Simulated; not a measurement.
**AlN (P6_3mc): B_Al, q = 0**

How does the lattice of AlN (P6_3mc) respond to B_Al at charge 0, and which states lie at the filling edge? The model is a cell of 72 host atoms with 1 Al taken out and 1 B put in.

Method: plane-wave PAW DFT, r2SCAN; relaxation and single points of a defect supercell.

## (1) The structure

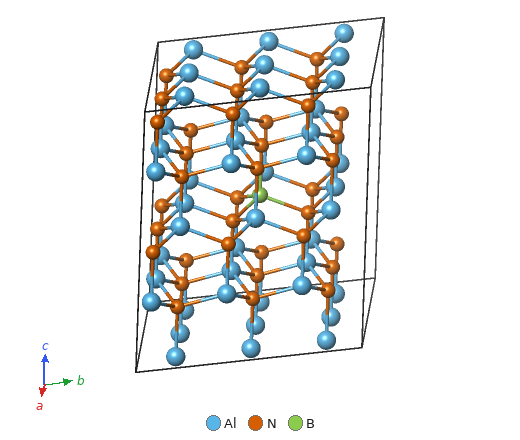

The starting structure, seen slightly off an axis (aluminium blue, nitrogen orange, boron green). Some periodic images of atoms are drawn too.

The cell holds 72 atoms: 35 Al, 36 N and 1 B. Its edges and angles: a = 9.320 Å, b = 9.320 Å, c = 9.956 Å, α = 90.0°, β = 90.0°, γ = 120.0°. It derives from AlN (space group P6_3mc). Nearest the centre at fractional (0.444, 0.556, 0.500): B34 at 0.00 Å, N11 at 1.89 Å, N43 at 1.89 Å, N35 at 1.89 Å, N40 at 1.90 Å, Al9 at 3.07 Å, Al13 at 3.07 Å, Al41 at 3.07 Å.

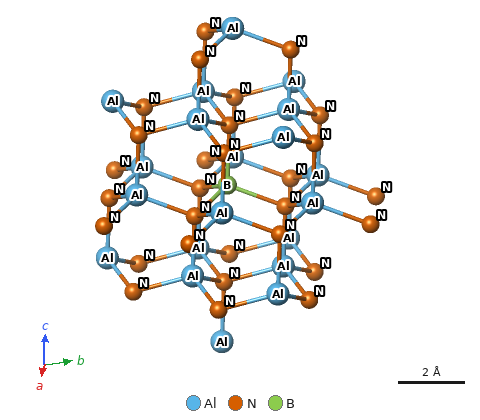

The atoms within 5 Å of the centre.

Structure file:

```xyz
72
Lattice="9.3196 0.0000 0.0000 -4.6598 8.0710 0.0000 0.0000 0.0000 9.9565" Properties=species:S:1:pos:R:3 pbc="T T T"
Al    1.5533    0.8968    2.4852
Al    0.0000    1.7936    4.9743
N     1.5533    0.8968    4.3848
N     0.0000    1.7936    1.8957
Al    1.5533    0.8968    7.4634
Al    0.0000    1.7936    9.9525
N     1.5533    0.8968    9.3631
N     0.0000    1.7936    6.8739
Al    0.0000    3.5871    2.4852
Al   -1.5533    4.4839    4.9743
N     0.0000    3.5871    4.3848
N    -1.5533    4.4839    1.8957
Al    0.0000    3.5871    7.4634
Al   -1.5533    4.4839    9.9525
N     0.0000    3.5871    9.3631
N    -1.5533    4.4839    6.8739
Al   -1.5533    6.2774    2.4852
Al   -3.1065    7.1742    4.9743
N    -1.5533    6.2774    4.3848
N    -3.1065    7.1742    1.8957
Al   -1.5533    6.2774    7.4634
Al   -3.1065    7.1742    9.9525
N    -1.5533    6.2774    9.3631
N    -3.1065    7.1742    6.8739
Al    4.6598    0.8968    2.4852
Al    3.1065    1.7936    4.9743
N     4.6598    0.8968    4.3848
N     3.1065    1.7936    1.8957
Al    4.6598    0.8968    7.4634
Al    3.1065    1.7936    9.9525
N     4.6598    0.8968    9.3631
N     3.1065    1.7936    6.8739
Al    3.1065    3.5871    2.4852
B     1.5533    4.4839    4.9743
N     3.1065    3.5871    4.3848
N     1.5533    4.4839    1.8957
Al    3.1065    3.5871    7.4634
Al    1.5533    4.4839    9.9525
N     3.1065    3.5871    9.3631
N     1.5533    4.4839    6.8739
Al    1.5533    6.2774    2.4852
Al    0.0000    7.1742    4.9743
N     1.5533    6.2774    4.3848
N     0.0000    7.1742    1.8957
Al    1.5533    6.2774    7.4634
Al    0.0000    7.1742    9.9525
N     1.5533    6.2774    9.3631
N     0.0000    7.1742    6.8739
Al    7.7663    0.8968    2.4852
Al    6.2130    1.7936    4.9743
N     7.7663    0.8968    4.3848
N     6.2130    1.7936    1.8957
Al    7.7663    0.8968    7.4634
Al    6.2130    1.7936    9.9525
N     7.7663    0.8968    9.3631
N     6.2130    1.7936    6.8739
Al    6.2130    3.5871    2.4852
Al    4.6598    4.4839    4.9743
N     6.2130    3.5871    4.3848
N     4.6598    4.4839    1.8957
Al    6.2130    3.5871    7.4634
Al    4.6598    4.4839    9.9525
N     6.2130    3.5871    9.3631
N     4.6598    4.4839    6.8739
Al    4.6598    6.2774    2.4852
Al    3.1065    7.1742    4.9743
N     4.6598    6.2774    4.3848
N     3.1065    7.1742    1.8957
Al    4.6598    6.2774    7.4634
Al    3.1065    7.1742    9.9525
N     4.6598    6.2774    9.3631
N     3.1065    7.1742    6.8739
```

Screening for the image-charge correction: ε∞ = (4.49, 4.49, 4.72), ε0 = (8.15, 8.15, 9.65), computed on the host (DFPT, PBEsol, on the r2SCAN cell), and a cell off the functional's own equilibrium shifts the ionic part.

The cell's shortest repeat is 9.3 Å.

## (2) Relaxation, r2SCAN

Each atom starts 0.05 Å or so off its site in a random direction: a symmetric start keeps its symmetry, and would miss off-centre moves and Jahn–Teller distortions. Forces are taken at one point at (¼, ¼, ¼).

q0.relax/input.yaml

```yaml
crystal:
  lattice:
    - [9.31956554, 9.0e-08, 0.0]
    - [-4.65978284, 8.07098046, 0.0]
    - [0.0, 0.0, 9.95647772]
  atoms:
    - { symbol: Al, position: [0.22222222, 0.11111111, 0.24960167] }
    - { symbol: Al, position: [0.11111111, 0.22222222, 0.49960167] }
    - { symbol: "N", position: [0.22222222, 0.11111111, 0.44039833] }
    - { symbol: "N", position: [0.11111111, 0.22222222, 0.19039833] }
    - { symbol: Al, position: [0.22222222, 0.11111111, 0.74960167] }
    - { symbol: Al, position: [0.11111111, 0.22222222, 0.99960167] }
    - { symbol: "N", position: [0.22222222, 0.11111111, 0.94039833] }
    - { symbol: "N", position: [0.11111111, 0.22222222, 0.69039833] }
    - { symbol: Al, position: [0.22222222, 0.44444444, 0.24960167] }
    - { symbol: Al, position: [0.11111111, 0.55555556, 0.49960167] }
    - { symbol: "N", position: [0.22222222, 0.44444444, 0.44039833] }
    - { symbol: "N", position: [0.11111111, 0.55555556, 0.19039833] }
    - { symbol: Al, position: [0.22222222, 0.44444444, 0.74960167] }
    - { symbol: Al, position: [0.11111111, 0.55555556, 0.99960167] }
    - { symbol: "N", position: [0.22222222, 0.44444444, 0.94039833] }
    - { symbol: "N", position: [0.11111111, 0.55555556, 0.69039833] }
    - { symbol: Al, position: [0.22222222, 0.77777778, 0.24960167] }
    - { symbol: Al, position: [0.11111111, 0.88888889, 0.49960167] }
    - { symbol: "N", position: [0.22222222, 0.77777778, 0.44039833] }
    - { symbol: "N", position: [0.11111111, 0.88888889, 0.19039833] }
    - { symbol: Al, position: [0.22222222, 0.77777778, 0.74960167] }
    - { symbol: Al, position: [0.11111111, 0.88888889, 0.99960167] }
    - { symbol: "N", position: [0.22222222, 0.77777778, 0.94039833] }
    - { symbol: "N", position: [0.11111111, 0.88888889, 0.69039833] }
    - { symbol: Al, position: [0.55555556, 0.11111111, 0.24960167] }
    - { symbol: Al, position: [0.44444444, 0.22222222, 0.49960167] }
    - { symbol: "N", position: [0.55555556, 0.11111111, 0.44039833] }
    - { symbol: "N", position: [0.44444444, 0.22222222, 0.19039833] }
    - { symbol: Al, position: [0.55555556, 0.11111111, 0.74960167] }
    - { symbol: Al, position: [0.44444444, 0.22222222, 0.99960167] }
    - { symbol: "N", position: [0.55555556, 0.11111111, 0.94039833] }
    - { symbol: "N", position: [0.44444444, 0.22222222, 0.69039833] }
    - { symbol: Al, position: [0.55555556, 0.44444444, 0.24960167] }
    - { symbol: B, position: [0.44444444, 0.55555556, 0.49960167] }
    - { symbol: "N", position: [0.55555556, 0.44444444, 0.44039833] }
    - { symbol: "N", position: [0.44444444, 0.55555556, 0.19039833] }
    - { symbol: Al, position: [0.55555556, 0.44444444, 0.74960167] }
    - { symbol: Al, position: [0.44444444, 0.55555556, 0.99960167] }
    - { symbol: "N", position: [0.55555556, 0.44444444, 0.94039833] }
    - { symbol: "N", position: [0.44444444, 0.55555556, 0.69039833] }
    - { symbol: Al, position: [0.55555556, 0.77777778, 0.24960167] }
    - { symbol: Al, position: [0.44444444, 0.88888889, 0.49960167] }
    - { symbol: "N", position: [0.55555556, 0.77777778, 0.44039833] }
    - { symbol: "N", position: [0.44444444, 0.88888889, 0.19039833] }
    - { symbol: Al, position: [0.55555556, 0.77777778, 0.74960167] }
    - { symbol: Al, position: [0.44444444, 0.88888889, 0.99960167] }
    - { symbol: "N", position: [0.55555556, 0.77777778, 0.94039833] }
    - { symbol: "N", position: [0.44444444, 0.88888889, 0.69039833] }
    - { symbol: Al, position: [0.88888889, 0.11111111, 0.24960167] }
    - { symbol: Al, position: [0.77777778, 0.22222222, 0.49960167] }
    - { symbol: "N", position: [0.88888889, 0.11111111, 0.44039833] }
    - { symbol: "N", position: [0.77777778, 0.22222222, 0.19039833] }
    - { symbol: Al, position: [0.88888889, 0.11111111, 0.74960167] }
    - { symbol: Al, position: [0.77777778, 0.22222222, 0.99960167] }
    - { symbol: "N", position: [0.88888889, 0.11111111, 0.94039833] }
    - { symbol: "N", position: [0.77777778, 0.22222222, 0.69039833] }
    - { symbol: Al, position: [0.88888889, 0.44444444, 0.24960167] }
    - { symbol: Al, position: [0.77777778, 0.55555556, 0.49960167] }
    - { symbol: "N", position: [0.88888889, 0.44444444, 0.44039833] }
    - { symbol: "N", position: [0.77777778, 0.55555556, 0.19039833] }
    - { symbol: Al, position: [0.88888889, 0.44444444, 0.74960167] }
    - { symbol: Al, position: [0.77777778, 0.55555556, 0.99960167] }
    - { symbol: "N", position: [0.88888889, 0.44444444, 0.94039833] }
    - { symbol: "N", position: [0.77777778, 0.55555556, 0.69039833] }
    - { symbol: Al, position: [0.88888889, 0.77777778, 0.24960167] }
    - { symbol: Al, position: [0.77777778, 0.88888889, 0.49960167] }
    - { symbol: "N", position: [0.88888889, 0.77777778, 0.44039833] }
    - { symbol: "N", position: [0.77777778, 0.88888889, 0.19039833] }
    - { symbol: Al, position: [0.88888889, 0.77777778, 0.74960167] }
    - { symbol: Al, position: [0.77777778, 0.88888889, 0.99960167] }
    - { symbol: "N", position: [0.88888889, 0.77777778, 0.94039833] }
    - { symbol: "N", position: [0.77777778, 0.88888889, 0.69039833] }
  host:
    repeats: [3, 3, 2]
    atoms:
      - { symbol: Al, position: [0.66666667, 0.33333333, 0.49920333] }
      - { symbol: Al, position: [0.33333333, 0.66666667, 0.99920333] }
      - { symbol: "N", position: [0.66666667, 0.33333333, 0.88079667] }
      - { symbol: "N", position: [0.33333333, 0.66666667, 0.38079667] }
basis:
  ecutwfc: 500
  xc_grid: 2
hamiltonian:
  xc: r2scan
  pseudopotentials: { kind: paw, paw: { folder: soft_1 } }
kpoints:
  mp_grid: { grid: [1, 1, 1], shift: [0.25, 0.25, 0.25] }
scf:
  occupations: { method: fixed }
  max_iter: 100
output:
  forces: true
  charged_corrections:
    epsilon: [4.49, 4.49, 4.72]
    static_epsilon: [8.15, 8.15, 9.65]
    defect_position: [0.444444, 0.555556, 0.499602]
relax:
  f_tol: 0.02
  max_steps: 80
  random_displacement: { amplitude: 0.05, seed: 2511 }
checkpoint:
  write: "../q0.relax.run"
  compress: false
  write_wavefunctions: true
  write_every: 100000
```

Command:

```
> dft run input.yaml --threads 4 --pin off --max-ram 7536MiB --backend cpu --events-out ev --progress --plain --runs-dir out
```

Numbers of over 12 decimals in the logs are rounded to 6 here.

The log of the run:

```text
[... repeated set-up lines and file paths are left out, and long positions are rounded to six places ...]
Engine: dft, aarch64-unknown-linux-gnu
Pseudopotentials: kind: paw
Pseudopotential: Al, paw, valence charge 3, recommended cutoff 500 eV (meta_gga), soft_1/Al.paw
Pseudopotential: N, paw, valence charge 5, recommended cutoff 500 eV (meta_gga), soft_1/N.paw
Pseudopotential: B, paw, valence charge 3, recommended cutoff 500 eV (meta_gga), soft_1/B.paw
Functional definition: r2SCAN
  parameter k0 = 0.174
  parameter k1 = 0.065
  parameter a1 = 4.9479
  exchange = r2scan_x(k0 = k0, k1 = k1, a1 = a1)
  correlation = r2scan_c
Crystal: 72 atoms, lattice volume = 748.907 Å³
Basis set: ecut = 500 eV, 18913 PW (Γ), exchange–correlation on 144×144×150 points (8 copies of the dense FFT grid, shifted against one another)
Bands: 216, of which v1, the nominal top of the filled ones, is band 144 counted from 1 (143 counted from 0)
Symmetry: 1 space group operations
k-points: 1
Non-local potential: Al, projectors of the file, l = 0: 2, l = 1: 2, l = 2: 1
Non-local potential: N, projectors of the file, l = 0: 2, l = 1: 2, l = 2: 1
Non-local potential: B, projectors of the file, l = 0: 2, l = 1: 2, l = 2: 1
PAW form: soft (Blöchl's): semilocal exchange-correlation on the pseudo side does not see the compensation charge
PAW frozen core: Al, regenerated for the run's functional (the file was generated under x = pbe(κ = 0.804, μ = 0.219515), c = pbe(β = 0.066725))
PAW frozen core: N, regenerated for the run's functional (the file was generated under x = pbe(κ = 0.804, μ = 0.219515), c = pbe(β = 0.066725))
PAW frozen core: B, regenerated for the run's functional (the file was generated under x = pbe(κ = 0.804, μ = 0.219515), c = pbe(β = 0.066725))
PAW one-centre angular grid: Al, 302 points (default); XC on 160 Gauss nodes
PAW one-centre angular grid: N, 302 points (default); XC on 160 Gauss nodes
PAW one-centre angular grid: B, 302 points (default); XC on 223 of its mesh's 2233 points in the sphere
Initial density: superposition of atomic densities (chi_scale 0.1, normalization cell, long waves kept (reshape's long-wave potential 0.07 eV rms))
Initial wavefunctions: pseudopotential atomic-orbital guess
Functional: x = r2scan, c = r2scan; τ floored in thin density (d = 2e-4 eV/Å³)
SCF iter   1: F=—  HF=-33073.371800 eV  |F-HF|=—  |Δ(HF+E_count)|=         —  Δρ=1.34e-1  dr2=1.67e2  dr2_τ=1.92e1  ethr=3.10e-3  ⟨swp⟩=5.0  Hψ=685  notcnv=0  defer=66
preconditioner: auto → Resta (q_TF=auto, 2.327 Å⁻¹)  ε∞=3.3  [insulator: Δε(μ)=6.268 eV  Ē_g=15.215 eV  n_scr=156 (ndim 8)  ℏωp=23.0 eV  f_vac=0.000  ε∞_Penn≈3.3]
SCF iter   2: F=—  HF=-33032.588560 eV  |F-HF|=—  |Δ(HF+E_count)|=    4.08e1  Δρ=4.72e-2  dr2=1.11e1  dr2_τ=3.78e0  ethr=3.10e-3  ⟨swp⟩=4.0  Hψ=479  notcnv=0  defer=64
SCF iter   3: F=—  HF=-33036.431142 eV  |F-HF|=—  |Δ(HF+E_count)|=    3.84e0  Δρ=2.42e-2  dr2=2.84e0  dr2_τ=1.52e-1  ethr=3.10e-3  ⟨swp⟩=3.0  Hψ=307  notcnv=0  defer=69
SCF iter   4: F=—  HF=-33036.738749 eV  |F-HF|=—  |Δ(HF+E_count)|=   3.08e-1  Δρ=2.84e-3  dr2=4.96e-2  dr2_τ=7.90e-3  ethr=9.87e-4  ⟨swp⟩=3.0  Hψ=299  notcnv=0  defer=68
SCF iter   5: F=—  HF=-33036.732767 eV  |F-HF|=—  |Δ(HF+E_count)|=   5.98e-3  Δρ=9.99e-4  dr2=6.50e-3  dr2_τ=1.15e-3  ethr=1.72e-5  ⟨swp⟩=3.0  Hψ=298  notcnv=0  defer=70
SCF iter   6: F=—  HF=-33036.731854 eV  |F-HF|=—  |Δ(HF+E_count)|=   9.13e-4  Δρ=2.27e-4  dr2=4.41e-4  dr2_τ=3.46e-5  ethr=2.26e-6  ⟨swp⟩=2.0  Hψ=326  notcnv=0  defer=70
SCF iter   7: F=—  HF=-33036.731906 eV  |F-HF|=—  |Δ(HF+E_count)|=   5.24e-5  Δρ=6.31e-5  dr2=2.85e-5  dr2_τ=2.72e-6  ethr=1.53e-7  ⟨swp⟩=2.0  Hψ=263  notcnv=0  defer=70
SCF iter   8: F=-33036.731904 eV  HF=-33036.731909 eV  |F-HF|=5.01e-6  |Δ(HF+E_count)|=   2.83e-6  Δρ=3.09e-5  dr2=6.83e-6  dr2_τ=1.12e-6  ethr=3.47e-9  ⟨swp⟩=4.0  Hψ=578  notcnv=0
SCF 1 converged in 8 iterations: F = -33036.731904 eV  dr2 = 6.83e-6
  greatest PAW one-centre occupation: 0.802 electrons in one spin orbital (limit 2), on the N atom at site 26 (counted from 0), in its partial waves of l = 0
relax step   1: F+E_penalty+E_count = -33036.73190370 eV  Δ(F+E_penalty+E_count) = +0.000e0 eV  max|allowed force component| = 3.371e0 eV/Å  Δτ_max = 0.0000 Å  (8 SCF iters, dr2 threshold 1.00e-5 eV, accepted)
[... the SCF cycles and remarks between the steps are left out from here to the last step ...]
relax step   2: F+E_penalty+E_count = -33039.17842448 eV  Δ(F+E_penalty+E_count) = -2.447e0 eV  max|allowed force component| = 1.807e0 eV/Å  Δτ_max = 0.1544 Å  (6 SCF iters, dr2 threshold 1.00e-4 eV, accepted)
relax step   3: F+E_penalty+E_count = -33039.97000928 eV  Δ(F+E_penalty+E_count) = -7.916e-1 eV  max|allowed force component| = 8.937e-1 eV/Å  Δτ_max = 0.1449 Å  (6 SCF iters, dr2 threshold 1.00e-4 eV, accepted)
relax step   4: F+E_penalty+E_count = -33040.00768081 eV  Δ(F+E_penalty+E_count) = -3.767e-2 eV  max|allowed force component| = 2.955e-1 eV/Å  Δτ_max = 0.0518 Å  (4 SCF iters, dr2 threshold 1.00e-4 eV, accepted)
relax step   5: F+E_penalty+E_count = -33040.01649450 eV  Δ(F+E_penalty+E_count) = -8.814e-3 eV  max|allowed force component| = 2.746e-2 eV/Å  Δτ_max = 0.0112 Å  (4 SCF iters, dr2 threshold 9.55e-6 eV, accepted)
SCF iter   1: F=—  HF=-33040.017287 eV  |F-HF|=—  |Δ(HF+E_count)|=         —  Δρ=1.13e-4  dr2=1.54e-4  dr2_τ=3.96e-4  ethr=7.94e-7  ⟨swp⟩=4.0  Hψ=420  notcnv=0  defer=70
SCF iter   2: F=—  HF=-33040.017263 eV  |F-HF|=—  |Δ(HF+E_count)|=   2.45e-5  Δρ=6.09e-5  dr2=3.48e-5  dr2_τ=7.59e-7  ethr=5.35e-8  ⟨swp⟩=3.0  Hψ=332  notcnv=0  defer=66
SCF iter   3: F=—  HF=-33040.016741 eV  |F-HF|=—  |Δ(HF+E_count)|=   5.21e-4  Δρ=1.83e-5  dr2=2.11e-6  dr2_τ=4.87e-7  ethr=1.21e-8  ⟨swp⟩=2.0  Hψ=258  notcnv=0  defer=66
SCF iter   4: F=—  HF=-33040.016741 eV  |F-HF|=—  |Δ(HF+E_count)|=   1.43e-7  Δρ=5.74e-6  dr2=2.02e-7  dr2_τ=1.80e-8  ethr=7.31e-10  ⟨swp⟩=2.0  Hψ=294  notcnv=0  defer=66
SCF iter   5: F=-33040.016741 eV  HF=-33040.016741 eV  |F-HF|=1.49e-9  |Δ(HF+E_count)|=   6.19e-8  Δρ=1.36e-6  dr2=1.44e-8  dr2_τ=1.67e-9  ethr=3.47e-11  ⟨swp⟩=3.0  Hψ=508  notcnv=0
SCF 6 converged in 5 iterations: F = -33040.016741 eV  dr2 = 1.44e-8
relax step   6: F+E_penalty+E_count = -33040.01674134 eV  Δ(F+E_penalty+E_count) = -2.468e-4 eV  max|allowed force component| = 1.090e-2 eV/Å  Δτ_max = 0.0018 Å  (5 SCF iters, accepted)
NSCF: frozen V_eff on 1 k-points
the band table was solved once a step of the walk had ended and its energy, with any forces and stress, was formed, with the checks that follow a solve (1212 applications of the Hamiltonian). They found nothing against the state; [...]
iter 1 solved again at ethr=5.02e-12 eV; its pass at ethr=3.10e-3 eV (dr2=1.45e-8 eV) is discarded
SCF iter   1: F=—  HF=-33040.016741 eV  |F-HF|=—  |Δ(HF+E_count)|=         —  Δρ=1.36e-6  dr2=1.44e-8  dr2_τ=1.67e-9  ethr=5.02e-12  ⟨swp⟩=1.0  Hψ=602  notcnv=0
SCF iter   2: F=-33040.016741 eV  HF=-33040.016741 eV  |F-HF|=1.17e-9  |Δ(HF+E_count)|=  6.40e-10  Δρ=7.28e-7  dr2=4.22e-9  dr2_τ=2.15e-10  ethr=5.00e-12  ⟨swp⟩=3.0  Hψ=472  notcnv=0
SCF 7 converged in 2 iterations: F = -33040.016741 eV  dr2 = 4.22e-9
NSCF: frozen V_eff on 1 k-points
the band table was solved once a step of the walk had ended and its energy, with any forces and stress, was formed, with the checks that follow a solve (775 applications of the Hamiltonian). They found nothing against the state; [...]
SCF converged after 2 iterations
Free energy (F): -33040.016741 eV
Harris-Foulkes:  -33040.016741 eV  (|F-HF|=1.17e-9)
Internal energy: -33040.016741 eV  (E = F + TS)
E sigma→0 (E₀):  -33040.016741 eV
Fermi energy:    6.634579 eV
--- Per-component energies (eV) ---
  E_band       = 385.971858
  E_kinetic    = 5678.717507
  E_local      = -7638.082407  (includes V_loc(G=0)·N_el)
  E_nonlocal   = 1564.887952
  E_hartree    = 2839.235319
  E_xc         = -3455.626180
  E_vxc        = -4243.837341  (∫ρ·V_xc dr)
  E_paw        = -21380.405679  (= ΣΔE_a)
  E_vpaw       = -881.107009  (= ΣTr[D̂ρ^β])
  E_aug_tail   = 0.000440  (compensation charges beyond the density's cutoff)
  E_vtau       = 226.922145  (kinetic-family band-sum trace: ∫τ·v_τ [+ j·A + Jᵃ·Aᵃ] dr)
  E_ewald      = -10645.557134
  E_core_change = -3.186559  (= ΣΔE_core)
  E_smearing   = -0.000000  (= −TS)
  E_closure    = 0.000000  (closes the sum)
  Σ components = -33040.016741   (vs F -33040.016741, Δ=0.00e0)
--- Forces (eV/Å), atoms counted from 1 ---
  atom   1  Al    -0.00137315     0.00062359     0.00150171
  atom   2  Al    -0.00025029    -0.00062737    -0.00036884
  [... 6 atoms left out ...]
  atom   9  Al    -0.00111233     0.00049480     0.00012742
  [... 1 atom left out ...]
  atom  11  N     -0.00340070     0.00001533    -0.00338368
  [... 1 atom left out ...]
  atom  13  Al     0.00032901     0.00158462     0.00296199
  [... 20 atoms left out ...]
  atom  34  B      0.00580944    -0.00593275    -0.00129351
  atom  35  N     -0.01091935     0.00567635     0.00228184
  [... 1 atom left out ...]
  atom  37  Al     0.00213018     0.00003370     0.00305765
  [... 2 atoms left out ...]
  atom  40  N      0.00048331     0.00003381     0.00365562
  atom  41  Al    -0.00010651     0.00288081     0.00229992
  [... 1 atom left out ...]
  atom  43  N     -0.00139250     0.00640408    -0.00145160
  [... 1 atom left out ...]
  atom  45  Al    -0.00056550     0.00015869     0.00105077
  [... 27 atoms left out ...]
  max |Σ_I F_I| component: 3.74e-3 eV/Å
--- Band table (eV) ---
  k-point 0: bands = ["-8.9011", "-8.6079", "-8.4745", "-8.3856", [... 208 left out ...] "17.6918", "17.7255", "17.8114", "17.9896"]
--- Relaxed structure (6 steps of the walk, 6 accepted, 0 SCFs on fresh bases) ---
  F+E_penalty+E_count = -33040.01674134 eV   max|allowed force component| = 1.090e-2 eV/Å
  atoms:
    - { symbol: Al, position: [0.222243, 0.110974, 0.249275] }
    - { symbol: Al, position: [0.116101, 0.225229, 0.499595] }
    [... 6 atoms left out ...]
    - { symbol: Al, position: [0.227651, 0.446815, 0.253267] }
    [... 1 atom left out ...]
    - { symbol: N, position: [0.246116, 0.456553, 0.446827] }
    [... 1 atom left out ...]
    - { symbol: Al, position: [0.224367, 0.445158, 0.742993] }
    [... 20 atoms left out ...]
    - { symbol: B, position: [0.444482, 0.555114, 0.503405] }
    - { symbol: N, position: [0.543396, 0.456124, 0.446897] }
    [... 1 atom left out ...]
    - { symbol: Al, position: [0.554368, 0.445144, 0.742993] }
    [... 2 atoms left out ...]
    - { symbol: N, position: [0.444553, 0.554982, 0.669071] }
    - { symbol: Al, position: [0.552687, 0.771842, 0.253237] }
    [... 1 atom left out ...]
    - { symbol: N, position: [0.542960, 0.753350, 0.446817] }
    [... 1 atom left out ...]
    - { symbol: Al, position: [0.554368, 0.775157, 0.743011] }
    [... 27 atoms left out ...]
```

It took 86 s on 4 threads of Arm Neoverse V1, shared host; peak memory 1.6 GiB.

(Part 1 of 2 ends here.)

[Logs are printed without paths, hosts, clocks, repeated set-up lines and the standing remarks that a program may print on its own settings, such as how far it seeks lower states.]

[Hosts, paths, dates, database ids (printed as entryN), source tags and the programs' standing remarks are cut or masked in the printed files.]

[A defect's name tells the site on which it was built; relaxed atoms can leave that site.]

[For some hosts the program warned that the k-mesh of the response run may be too coarse for force constants and the static dielectric constant; such warnings are not shown here.]
